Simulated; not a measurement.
# C3H3NO (SMILES c1cocn1) at rPW86-PBE-D4/LANL2DZ (sfX2C)

What is the vertical electron affinity of C3H3NO at rPW86-PBE-D4/LANL2DZ (sfX2C)? 

The calculation is run with an electronic-structure code.

2 further runs of the same task are left out: 1 for a known fault of the program, 1 set aside as unsound or not needed.

**Experimental background.**

From NIST CCCBDB, for the gas: dipole moment 1.5 D.

The results are compared with them further down.

## (1) The molecule

C3H3NO: 8 atoms, total charge 0, spin state singlet. SMILES: `c1cocn1`. The coordinates come from a PBE0-D4/def2-TZVP relaxation.

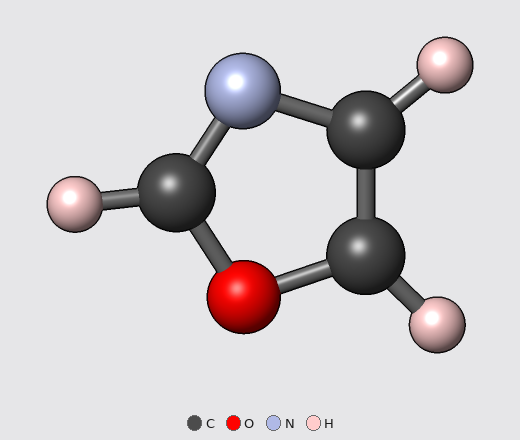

Viewed from a chosen angle; carbon dark grey, oxygen red, nitrogen light blue, hydrogen pink.

## (2) Energy and forces at rPW86-PBE-D4/LANL2DZ (sfX2C)

Input file input.yaml:

```yaml
crystal:
  periodic: [false, false, false]
  atoms:
    - {symbol: C, position_ang: [-0.061900, 0.929600, 0.395600]}
    - {symbol: C, position_ang: [1.003400, 0.196300, 0.014100]}
    - {symbol: O, position_ang: [0.543600, -0.991000, -0.459600]}
    - {symbol: C, position_ang: [-0.792200, -0.904500, -0.335200]}
    - {symbol: "N", position_ang: [-1.214100, 0.202900, 0.162800]}
    - {symbol: H, position_ang: [-0.086300, 1.920900, 0.818200]}
    - {symbol: H, position_ang: [2.069100, 0.345200, 0.007300]}
    - {symbol: H, position_ang: [-1.369200, -1.756600, -0.659100]}
basis:
  gaussian: {orbitals: LANL2DZ.json}
hamiltonian: {xc: {name: rPW86-PBE}, dispersion: d4, pseudopotentials: {relativity: scalar}}
accuracy: high
output: {forces: true, orbitals: {seedname: orbitals}}
```

The basis set LANL2DZ is read from a file made from the Basis Set Exchange's data (not shown).

Run with:

```bash
$ dft run input.yaml --threads 1 --pin off --max-ram 2610MiB --events-out events.jsonl --progress --plain --runs-dir runs
```

Log:

```text
Warning: RAYON_NUM_THREADS=1 ignored (pool sized by the plan → 1); use --threads N
Functional definition: rPW86-PBE
  name "rPW86-PBE"
  exchange = rpw86_x
  correlation = pbe_c
1445 factors; integrals over basis functions are off by at most 3.5e-9 eV
mean field evaluation 1: about -6704.5043 eV, gradient 5.2e1 eV
mean field evaluation 2: about -6689.6978 eV, gradient 9.2e1 eV
mean field evaluation 4: about -6711.4965 eV, gradient 8.2e0 eV
mean field evaluation 8: about -6711.6278 eV, gradient 2.1e-2 eV
mean field evaluation 16: about -6711.5914 eV, gradient 1.9e-5 eV
mean field -6711.59139398 eV, -246.6464344487 hartree, gradient 1.2e-8 eV, S^2 0.000000; 0 other end points of the search recorded, 0 dependent functions left out
the calculation of the forces begins
reference -6711.59140407 eV, -246.6464348196 hartree; 18, 18 occupied and 33, 33 virtual orbitals, 1445 factors
Total energy: -6711.76639247 eV, -246.6528655246 hartree
Relativity: scalar
Atom 0 at    -0.061900     0.929600     0.395600 Å, force    -0.105598     2.139141     0.914899 eV/Å
Atom 1 at     1.003400     0.196300     0.014100 Å, force     2.632232     1.095973     0.293745 eV/Å
Atom 2 at     0.543600    -0.991000    -0.459600 Å, force     1.847904    -2.084120    -1.008021 eV/Å
Atom 3 at    -0.792200    -0.904500    -0.335200 Å, force    -2.382990    -2.667810    -0.974952 eV/Å
Atom 4 at    -1.214100     0.202900     0.162800 Å, force    -2.055065     1.375394     0.718666 eV/Å
Atom 5 at    -0.086300     1.920900     0.818200 Å, force    -0.011260     0.170891     0.073067 eV/Å
Atom 6 at     2.069100     0.345200     0.007300 Å, force     0.172952     0.067681     0.017309 eV/Å
Atom 7 at    -1.369200    -1.756600    -0.659100 Å, force    -0.098176    -0.097151    -0.034714 eV/Å
Dipole moment:     0.354206    -0.004849    -0.025353 e Å
```

It took 11 s on 1 thread of Arm Neoverse V2, shared host.

## (3) The doublet anion at the same level

Edit input.yaml of step 2 so:

```diff
@@ -13,2 +13,4 @@
   gaussian: {orbitals: LANL2DZ.json}
+total_charge: -1
+magnetization: {spin_polarized: true, initial_magnetization: 1}
 hamiltonian: {xc: {name: rPW86-PBE}, dispersion: d4, pseudopotentials: {relativity: scalar}}
```

The basis set LANL2DZ is read from a file made from the Basis Set Exchange's data (not shown).

Run with:

```bash
$ dft run input.yaml --threads 1 --pin off --max-ram 2610MiB --events-out events.jsonl --progress --plain --runs-dir runs
```

Log:

```text
Warning: RAYON_NUM_THREADS=1 ignored (pool sized by the plan → 1); use --threads N
[... 4 set-up lines as earlier in the session ...]
1445 factors; integrals over basis functions are off by at most 3.5e-9 eV
mean field evaluation 1: about -6705.3635 eV, gradient 2.7e1 eV
mean field evaluation 2: about -6696.1635 eV, gradient 5.1e1 eV
mean field evaluation 4: about -6709.4081 eV, gradient 6.3e0 eV
mean field evaluation 8: about -6709.6041 eV, gradient 3.1e-1 eV
mean field evaluation 16: about -6709.6046 eV, gradient 2.4e-5 eV
mean field -6709.60459603 eV, -246.5734209708 hartree, gradient 8.1e-8 eV, S^2 0.753920; 1 other end points of the search recorded, 0 dependent functions left out
the calculation of the forces begins
reference -6709.60460637 eV, -246.5734213508 hartree; 19, 18 occupied and 32, 33 virtual orbitals, 1445 factors
Total energy: -6709.81678663 eV, -246.5812188316 hartree
Relativity: scalar
Atom 0 at    -0.061900     0.929600     0.395600 Å, force    -2.625044     2.596747     1.275515 eV/Å
Atom 1 at     1.003400     0.196300     0.014100 Å, force     4.863660     1.777391     0.434113 eV/Å
Atom 2 at     0.543600    -0.991000    -0.459600 Å, force     3.636110    -4.386523    -2.100890 eV/Å
Atom 3 at    -0.792200    -0.904500    -0.335200 Å, force    -3.668054    -4.548097    -1.690707 eV/Å
Atom 4 at    -1.214100     0.202900     0.162800 Å, force    -2.237472     4.281702     1.965334 eV/Å
Atom 5 at    -0.086300     1.920900     0.818200 Å, force    -0.066695     0.330905     0.144771 eV/Å
Atom 6 at     2.069100     0.345200     0.007300 Å, force     0.260493     0.098140     0.024751 eV/Å
Atom 7 at    -1.369200    -1.756600    -0.659100 Å, force    -0.162999    -0.150264    -0.052888 eV/Å
Dipole moment:     0.314713    -0.009521    -0.024626 e Å
```

Run time: 18 s. Hardware: 1 thread of Arm Neoverse V2, shared host; peak memory 0.42 GiB.

## (4) What came out

At rPW86-PBE-D4/LANL2DZ (sfX2C):

```
                                         quantity          value
                     singlet C3H3NO: total energy  -246.65287 Eh
                    singlet C3H3NO: dipole moment         1.71 D
                      singlet C3H3NO: HOMO energy       -6.64 eV
                      singlet C3H3NO: LUMO energy       -1.33 eV
                    singlet C3H3NO: HOMO–LUMO gap        5.30 eV
                singlet C3H3NO: dispersion energy  -16.88 kJ/mol
         singlet C3H3NO: largest force on an atom     3.708 eV/Å
                      doublet anion: total energy  -246.58122 Eh
doublet anion: HOMO energy (highest over α and β)        5.26 eV
 doublet anion: LUMO energy (lowest over α and β)        6.05 eV
                 doublet anion: dispersion energy  -20.47 kJ/mol
                              doublet anion: ⟨S²⟩          0.754
          doublet anion: largest force on an atom     6.083 eV/Å
vertical electron affinity (to the doublet anion)      -1.950 eV
```

**Reading.** The anion lies 1.95 eV (45 kcal/mol) above the neutral: the electron isn't bound at this level, and such a value depends on the basis. Without diffuse functions anions come out too high. The largest force (singlet C3H3NO) is 3.71 eV/Å: the shape isn't a stationary point for this species at this level. Mulliken charges (singlet C3H3NO) run from -0.30 on C1 to +0.27 on H7; they depend strongly on the basis. At rPW86-PBE-D4/LANL2DZ: Experiment gives 1.50 D for the dipole moment (NIST CCCBDB), so the computed value is 0.21 D (14 %) too high. The HOMO (doublet anion) lies at positive energy, 5.26 eV; only total energies tell whether the electron is bound.
